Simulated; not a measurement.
# Charge state +1 of Sb_F in MgF2 (P4_2/mnm), part 2 of 2

Wanted: the geometry of Sb_F at charge +1 in MgF2 (P4_2/mnm), and the states that it brings. We take a cell of 72 host atoms with 1 F taken out and 1 Sb put in.

Plane-wave PAW DFT, PBEsol; relaxation and single points of a defect supercell at fixed charge in a uniform background.

So far: Set-up; Relaxing the atoms, PBEsol.

**2. Relaxing the atoms, PBEsol (continued)**

Level of this step: plane-wave PAW DFT, PBEsol; relaxation of all atoms of a defect supercell at fixed charge in a uniform background; PAW set soft_1.

The steps of the relaxation (22 of 24):

```csv
step,energy less that of the first step (eV),largest force component (eV/Å)
1,0.0000,12.4125
2,-5.9785,5.6311
3,-8.7836,1.4448
4,-10.0488,0.7338
5,-10.2027,0.6029
6,-10.4163,0.1401
8,-10.4676,0.1589
9,-10.5218,0.1576
10,-10.5834,0.1981
11,-10.6128,0.1281
12,-10.6615,0.3379
13,-10.7293,0.5891
14,-10.8695,0.6881
15,-11.0663,0.6092
16,-11.2427,0.4826
17,-11.4171,0.3272
19,-11.6644,0.5612
20,-11.7242,0.3229
21,-11.7467,0.2162
22,-11.7321,0.3734
23,-11.7720,0.0571
24,-11.7744,0.0142
```

Relaxation steps 7, 22 were tried and not accepted.

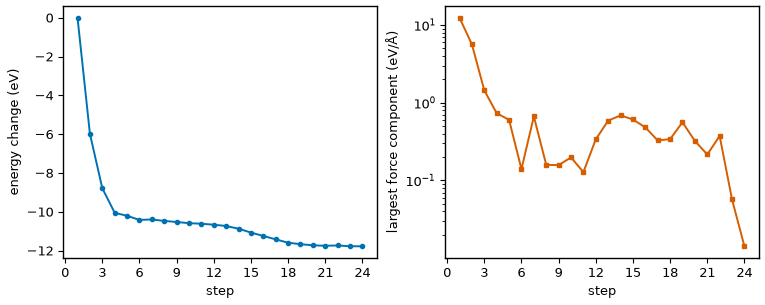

Energy and largest force along the relaxation.

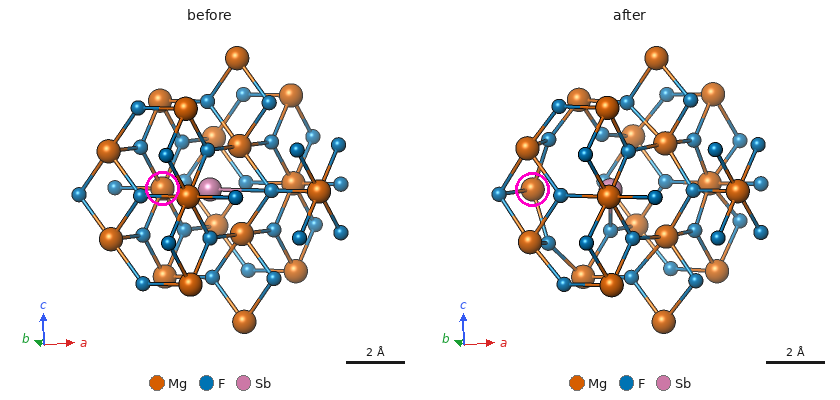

Before and after: the atoms that start within 5 Å of the centre. Mg25, which moves most, is ringed if it is among them.

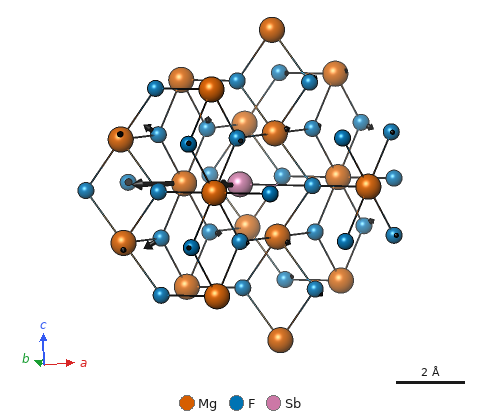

Displacements in the relaxation from the typed sites near the centre, scaled, the mean shift taken out; the longest in the cell stands for 1.76 Å.

The atoms that moved most (Å, from the sites as typed, ahead of the random displacement, the mean shift of all atoms taken out):

```csv
atom,dx,dy,dz,length
Mg25,-1.752,-0.125,0.035,1.757
Sb28,-0.528,0.636,-0.057,0.829
F29,-0.468,0.124,-0.284,0.561
F35,-0.371,0.027,0.269,0.459
F69,0.255,-0.122,-0.152,0.321
F30,0.069,0.287,-0.014,0.295
F33,0.065,0.136,0.242,0.285
F27,0.224,-0.164,-0.032,0.279
```

The largest force component ends at 0.0142 eV/Å, within the tolerance of 0.02 eV/Å. The energy fell by 11.77 eV, counted from the randomly displaced start.

Neighbours of Sb28 at the end:

```csv
atom,distance (Å)
F27,2.155
F33,2.583
Mg25,2.712
Mg62,2.803
F35,2.853
Mg68,2.857
F29,2.864
F22,3.137
F34,3.187
```

Among the atoms that came to bonding distance: F27–Sb28 2.16 Å (from 2.82).

**3. Single point**

Defect states can disperse in a cell of this size, so the energy is taken again at a 2×2×2 shifted mesh, on the relaxed structure. This run also reports how far each state near the gap is spread, and the spin density at the nuclei.

The sampling is now a 2×2×2 shifted mesh.

qp1_M1.point/input.yaml reads:

```yaml
crystal:
  checkpoint: "../qp1_M1.relax.run"
  host: checkpoint
total_charge: 1
basis:
  ecutwfc: 420
  xc_grid: 2
hamiltonian:
  xc: pbesol
  pseudopotentials: { kind: paw, paw: { folder: soft_1 }, xc_functional: pbe }
kpoints:
  mp_grid: { grid: [2, 2, 2], shift: [0.5, 0.5, 0.5] }
magnetization:
  spin_polarized: true
  initial_magnetization: 1
  spin_locking: { lock_magnetization: hard }
scf:
  occupations: { method: fermi_dirac, width: 0.01 }
  max_iter: 100
output:
  forces: true
  eigenvalues: true
  charged_corrections:
    epsilon: [2.03, 2.03, 2.06]
    static_epsilon: [5.73, 5.73, 4.84]
    defect_position: [0.401731, 0.598269, 0.5]
  eigenstates: { localisation: true }
  populations: true
  efg: {}
checkpoint:
  read: "../qp1_M1.relax.run"
  write: "../qp1_M1.point.run"
  compress: false
  write_wavefunctions: false
  write_every: 100000
```

The run is started by

```console
dft run input.yaml --threads 4 --pin off --max-ram 15073MiB --backend cpu --events-out ev --progress --plain --runs-dir out
```

Numbers of over 12 decimals in the logs are rounded to 6 here.

Output:

```text
[...]
crystal.checkpoint: the structure is that of <dir>, a `relax` run, at its step 24: its result, under pbesol at a charge of 1 e; 72 atoms read, 0 with a starting moment; crystal.structure_sha256 for this input is
Sb: output.efg is read without spin–orbit coupling, which moves field gradients at and beside such atoms by some per cent and up to a factor of two; PAW files take it under magnetization.noncollinear and magnetization.spin_orbit
[...]
Crystal: 72 atoms, lattice volume = 791.292 Å³
Basis set: ecut = 420 eV, 15483 PW (Γ), exchange–correlation on 128×128×128 points (8 copies of the dense FFT grid, shifted against one another)
Bands: 364, of which v1, the nominal top of the filled ones, is band 292 counted from 1 (291 counted from 0)
Symmetry: 1 space group operations
[...]
k-points: 4 of 8 (time reversal used)
[...]
Stability of the state it starts from, as read at its close in the collinear treatment: not read negative (Ritz values of 1 − χ₀K, real part plus size of imaginary part, from 1.2 to 1.5, by its mixing steps under no symmetry); [...]
Starting moments: Σ|m| = 1 μB on 72 of 72 sites; this step starts from the density that it was given
[...]
iter 1 solved again at ethr=7.91e-8 eV; its pass at ethr=3.10e-3 eV (dr2=4.61e-4 eV) is discarded
[...]
SCF iter   5: F=-90037.497617 eV  HF=-90037.497617 eV  |F-HF|=3.25e-9  |Δ(HF+E_count)|=   8.40e-9  Δρ=6.54e-7 (↑5.51e-7 ↓6.54e-7)  dr2=8.00e-9  dr2_m=4.62e-10  M=1.000 μB ∫|m|=1.059 μB  ethr=6.19e-12  ⟨swp⟩=4.2  Hψ=8114  notcnv=0
SCF 1 converged in 5 iterations: F = -90037.497617 eV  dr2 = 8.00e-9
[...]
SCF converged after 5 iterations
Magnetization: 1.0000 μB (292.0000 up, 291.0000 down)
Absolute magnetization: 1.0587 μB (∫|ρ↑−ρ↓|, with the PAW one-centre terms)
[...]
Per-site moments (μB) at R_I (Å): [(0.000146642, 0.819121), (8.990258271739863e-6, 0.814233), (0.000242868, 0.815289), [... 69 left out ...]
Free energy (F): -90037.497617 eV
[...]
Internal energy: -90037.497617 eV  (E = F + TS)
E sigma→0 (E₀):  -90037.497617 eV
Fermi energy:    7.451286 (↑ 7.503211, ↓ 7.203677) eV
[...]
--- Forces (eV/Å), atoms counted from 1 ---
  atom   1  Mg     0.00108804     0.00228840     0.00138940
  atom   2  Mg     0.00515569    -0.00136991     0.00176227
  [... 6 atoms left out ...]
  atom   9  F     -0.00007648    -0.00547911    -0.00207704
  [... 5 atoms left out ...]
  atom  15  F     -0.00195716    -0.01156202     0.00292536
  [... 11 atoms left out ...]
  atom  27  F      0.00164940     0.00930225    -0.00124914
  atom  28  Sb    -0.00608749     0.00609616     0.01280333
  [... 5 atoms left out ...]
  atom  34  F      0.00653097    -0.00073599     0.00688561
  [... 13 atoms left out ...]
  atom  48  F      0.00737391    -0.00569153     0.00031775
  [... 13 atoms left out ...]
  atom  62  Mg    -0.00500653     0.00396095     0.00812850
  [... 2 atoms left out ...]
  atom  65  F      0.00558504     0.00337685    -0.00457820
  [... 2 atoms left out ...]
  atom  68  Mg    -0.00933390     0.00336082    -0.00678406
  [... 2 atoms left out ...]
  atom  71  F      0.00419485    -0.00021956     0.00362272
  [... 1 atom left out ...]
  max |Σ_I F_I| component: 6.03e-5 eV/Å
--- PAW observables at the nuclei: V_zz in 10²¹ V/m², potentials from the cell's mean, atoms counted from 1 ---
  [... 16 lines on atoms farther from the defect left out ...]
  atom   9  F  V_zz =    -4.774263   η = 0.2563   by run symmetry: allowed
            electrostatic potential = -736.043062 V   contact ρ = 3114.958401 e/Å³   contact ρ_s (e/Å³): all electrons +0.222327, valence +0.252388
  [... 10 lines on atoms farther from the defect left out ...]
  atom  15  F  V_zz =    -4.657731   η = 0.4326   by run symmetry: allowed
[...]
atom  27  F  V_zz =    +9.544597   η = 0.9840   by run symmetry: allowed
[...]
atom  28  Sb V_zz =  +110.963839   η = 0.9305   by run symmetry: allowed
[...]
atom  34  F  V_zz =    -5.646241   η = 0.3505   by run symmetry: allowed
[...]
atom  48  F  V_zz =    -4.969564   η = 0.0483   by run symmetry: allowed
[...]
atom  62  Mg V_zz =    +0.694291   η = 0.5770   by run symmetry: allowed
[...]
atom  65  F  V_zz =    -4.823895   η = 0.3992   by run symmetry: allowed
[...]
atom  68  Mg V_zz =    +0.840284   η = 0.2871   by run symmetry: allowed
[...]
atom  71  F  V_zz =    -5.117821   η = 0.3378   by run symmetry: allowed
[...]
F Makov-Payne    = n/a  (the rows are of the electrons' constant alone; dft place-levels tells what screens the charge)
[...]
--- Band table (eV; the first three rows and the last of 8) ---
[...]
[... further k-points left out ...]
--- Löwdin populations: 72 sites ---
  site symbol       q [e]    m [muB]
     0     Mg      8.3424     0.0007
     1     Mg      8.3419     0.0001
  [... 6 atoms left out ...]
     8      F      7.7707     0.0089
  [... 5 atoms left out ...]
    14      F      7.7626    -0.0000
  [... 11 atoms left out ...]
    26      F      7.6182     0.0076
    27     Sb     15.0264     0.8069
  [... 5 atoms left out ...]
    33      F      7.7641     0.0083
  [... 13 atoms left out ...]
    47      F      7.7735     0.0009
  [... 13 atoms left out ...]
    61     Mg      8.3943     0.0193
  [... 2 atoms left out ...]
    64      F      7.7710     0.0014
  [... 2 atoms left out ...]
    67     Mg      8.3817     0.0047
  [... 2 atoms left out ...]
    70      F      7.7733     0.0043
  [... 1 atom left out ...]
  spilling = 0.004315 (of n_electrons = 583.000000)
```

Elapsed: 2.2 min, on 4 threads of Intel Xeon Platinum 8175M at 2.50GHz (Skylake/Cascade Lake), shared host; peak memory 5.5 GiB; 8.5 min of CPU time.

Under PBEsol at a 2×2×2 shifted mesh the largest force component on this structure is 0.01 eV/Å.

States next to the filling edge at the first k-point, on the run's own zero (eigenstates.tsv). The participation number counts the atoms that a state is spread over, of 72; bands count from 0.

```csv
spin,band,energy (eV),occupation,participation,largest share on,share
down,285,2.382,1.00,18.0,F59,0.11
down,286,2.450,1.00,18.8,F5,0.15
down,287,2.536,1.00,13.2,F70,0.14
down,288,2.597,1.00,5.3,F33,0.41
down,289,2.758,1.00,4.1,F33,0.47
down,290,6.488,1.00,3.9,Sb28,0.48
down,291,7.915,0.00,3.4,Sb28,0.52
down,292,8.322,0.00,3.7,Sb28,0.49
down,293,10.268,0.00,64.7,Sb28,0.03
down,294,11.382,0.00,54.2,F69,0.04
down,295,11.522,0.00,55.0,F60,0.04
up,286,2.418,1.00,19.8,F33,0.11
up,287,2.498,1.00,13.6,F16,0.15
up,288,2.547,1.00,12.2,F33,0.23
up,289,2.699,1.00,5.4,F33,0.40
up,290,6.282,1.00,3.8,Sb28,0.49
up,291,6.978,1.00,3.3,Sb28,0.53
up,292,8.030,0.00,3.6,Sb28,0.49
up,293,10.245,0.00,65.3,F69,0.03
up,294,11.371,0.00,53.9,F69,0.04
up,295,11.507,0.00,55.3,F60,0.04
up,296,11.623,0.00,56.3,F53,0.04
```

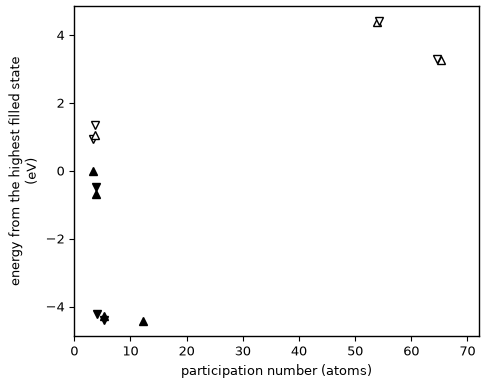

States next to the filling edge at the first k-point: energy against spread. Filled marks are occupied, open marks empty; triangles up and down are the spins.

Under PBEsol at the first k-point of a 2×2×2 shifted mesh, the highest filled state is spin up, spread over 3 of 72 atoms, and the lowest empty one, 0.94 eV above it, is spin down, spread over 3 of 72 atoms.

Valence electrons by atom (Löwdin), nearest atoms first, with the excess over far atoms of the same element, which can also hold differences between inequivalent host sites (the log counts sites from 0):

```csv
atom,distance from the centre (Å),electrons,excess
Sb28,0.83,15.026,-
Mg68,2.20,8.382,0.039
Mg62,2.21,8.394,0.052
F48,2.64,7.774,0.000
F27,2.68,7.618,-0.155
F15,2.70,7.763,-0.011
F9,2.87,7.771,-0.003
F65,2.89,7.771,-0.003
```

The largest moments in the atoms' spheres: Sb28 0.15, F33 0.06, F29 0.02, F22 0.02, F9 0.01, F34 0.01 μB.

Isotropic hyperfine couplings from the contact spin densities (Fermi contact term with core polarisation, no dipolar part), the largest:

```csv
atom,isotope,distance from the centre (Å),contact spin density (e/Å³),A (MHz)
F33,19F,3.06,0.854,532.7
F22,19F,3.07,0.325,202.4
F29,19F,3.39,0.255,159.0
F9,19F,2.87,0.222,138.6
F34,19F,3.01,0.214,133.4
Sb28,121Sb,0.83,-0.559,-89.2
F71,19F,2.95,0.101,63.2
F12,19F,3.26,0.0778,48.5
F66,19F,3.39,0.0533,33.2
F35,19F,3.28,0.0508,31.7
```

**4. Summary of results**

| Property | Result |
| --- | --- |
| charge | +1 |
| total moment | 1.00 μB, locked in the input |
| energy gained in the first finished relaxation of this state as set up | 11.77 eV, from the randomly displaced start |
| largest displacement from the ideal sites | 1.76 Å |
| neighbours of Sb28 | F 2.16, F 2.58, Mg 2.71, Mg 2.80, F 2.85, Mg 2.86, F 2.86 Å |
| move of Sb28 off its site | 0.83 Å |
| highest filled state at the first k-point | spin up, spread over 3 of 72 atoms |
| lowest empty state at the first k-point | 0.94 eV above it, spin down, spread over 3 of 72 atoms |
| largest contact hyperfine coupling | 533 MHz (19F, F33) |

In words: At charge +1 the cell relaxes by 11.77 eV from its start (a figure that depends in part on that start) in its first finished relaxation; after the last one (PBEsol) atoms stand up to 1.76 Å from the ideal sites; at the first k-point the highest filled state is spread over 3 of 72 atoms and the lowest empty one lies 0.94 eV above it. The energy fell by 11.774 eV from the randomly displaced start; against the sites as typed, Mg25 ends farthest off, by 1.76 Å, once the mean shift is taken out. Sb28 ends 0.83 Å from where it was put, so the defect's name tells the start alone. Limits: PBEsol makes the gap too small and tends to spread out bound carriers; spin–orbit coupling, which can matter with heavy atoms, is left out.

[Logs are printed without paths, hosts, clocks, repeated set-up lines and the standing remarks that a program may print on its own settings, such as how far it seeks lower states.]

[Hosts, paths, dates, database ids (printed as entryN), source tags and the programs' standing remarks are cut or masked in the printed files.]

[A defect's name tells the site on which it was built; relaxed atoms can leave that site.]

[For some hosts the program warned that the k-mesh of the response run may be too coarse for force constants and the static dielectric constant; such warnings are not shown here.]
